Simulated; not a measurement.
# Structure of BiTe

BiTe, cubic, space group Fm3̄m (No. 225); a = 6.395 Å. The picture shows the structure after relaxing cell and atoms with PBEsol.

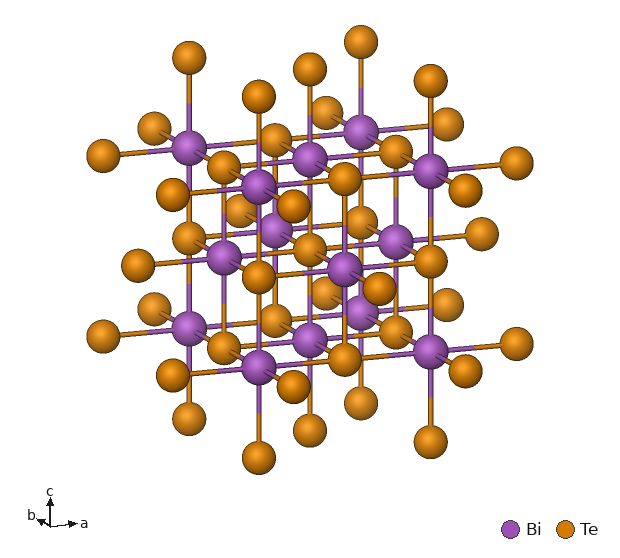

Atoms beyond the cell are drawn where they complete the neighbours of those inside.

**How many Te atoms surround each Bi, and how are they arranged?** Six Te, at the corners of a regular octahedron, 3.20 Å away.

**And seen from Te: to which atoms is it bound?** To six Bi.

**Which formula do these two numbers give?** Each Bi has 6 bonds to Te and each Te has 6 to Bi, so there is 6/6 = 1 Te for each Bi: BiTe.

Measured cost: 7.5 s on 4 threads of Arm Neoverse V1, shared host (cell relaxation, PBEsol, BiTe, 2 atoms, k-mesh 12×12×12, cutoff 420 eV).
